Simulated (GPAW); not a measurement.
# X-ray absorption near the Ag L₃ edge of LiAg beside the emission into the same level

LiAg, cubic, space group Pm3̄m (No. 221), with a = 3.168 Å. The absorbing Ag atom has eight Li at 2.74 Å and six Ag at 3.17 Å as nearest neighbours. The Ag L₃ edge was computed with LDA in GPAW, from dipole transitions into the empty bands. The core level stays filled, so the final states are those of the ground state. The lines are broadened by a Gaussian of 2.4 eV full width that widens to 3.5 eV at 25 eV.

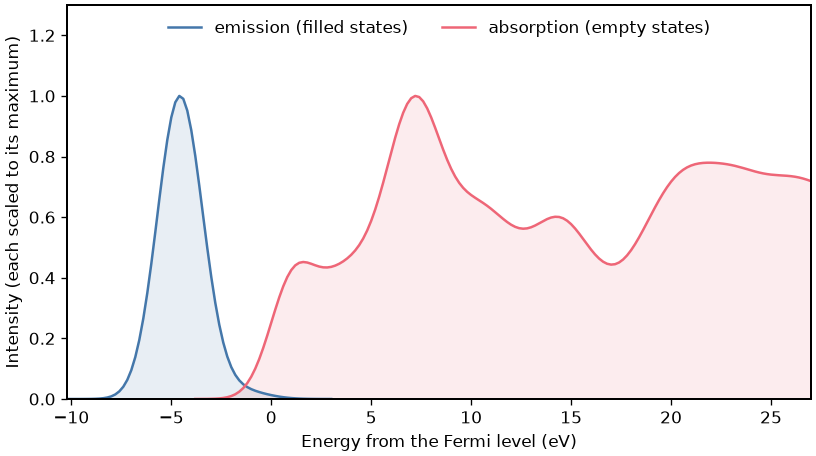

The emission is strongest 4.6 eV below the Fermi level, the absorption 7.2 eV above it. There is no gap on the mesh used, so the filled and empty parts meet. Both parts show the d and s character at the Ag atom: emission that of the filled bands, absorption that of the empty ones. Such bands belong to the neighbours as well. The L₂ edge, which follows at higher energy, isn't included. The missing core hole would change the absorption, in the first few eV most of all.

Run times and hardware (GPAW, LDA, LiAg, 2 atoms, cutoff 500 eV), all on 4 MPI ranks of Intel Xeon Platinum 8488C (Sapphire Rapids), shared host:

| run | k-mesh | spectrum's k-mesh | empty bands | wall time |
| --- | --- | --- | --- | --- |
| SCF | 8×8×8 | – | – | 6 s |
| core-level spectrum | 11×11×11 | 8×8×8 | 22 | 15 s |
